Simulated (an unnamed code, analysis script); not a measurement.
# Does MnPd want to be a ferromagnet?

MnPd, tetragonal, space group P4/mmm (No. 123), with a = 2.877 Å and c = 3.585 Å. The total spin moment was held at a series of values (the cell holds 2 atoms), computed with PBE in the unnamed code (a plane-wave cutoff of 420 eV and 13 × 13 × 11 k-points). The second plot shows the slope dE/dM, which is the magnetic field needed to hold each moment (1 meV/μB is 17.3 T). Energies count from the state without a moment.

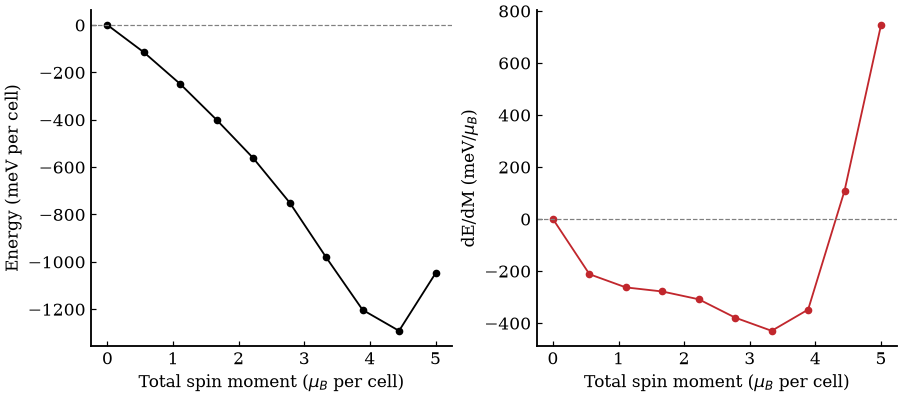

The curve falls from the start: without spin the crystal is unstable towards a moment, as by Stoner's criterion. A run with a free moment settles at 4.34 μB per cell, where the slope vanishes. The lowest point of the curve is 1290 meV below the state without spin. Holding 5.00 μB would take about 13000 T, far more than any laboratory magnet gives. Only uniform moments are compared here, while the real crystal is an antiferromagnet below about 780 K (arXiv:2003.11569).

Measured cost of this study's runs, whether or not they are used above (unnamed code, MnPd, 2 atoms, k-mesh 13×13×11, cutoff 420 eV), on shared hosts:

| run | level | hardware | runs | wall time |
| --- | --- | --- | --- | --- |
| SCF, from a saved state | PBE, spin-polarised | 2 threads of Intel Xeon at 2.50GHz (Skylake/Cascade Lake) | 1 | 10 s |
| SCF | PBE | 1 thread of Intel Xeon at 2.50GHz (Skylake/Cascade Lake) | 2 | 11 to 13 s each |
| SCF | PBE, spin-polarised | 1 thread of Intel Xeon at 2.50GHz (Skylake/Cascade Lake) | 13 | 24 to 33 s each |

Each time is that of one step. Some steps read the files of earlier runs, which need not all be listed here.
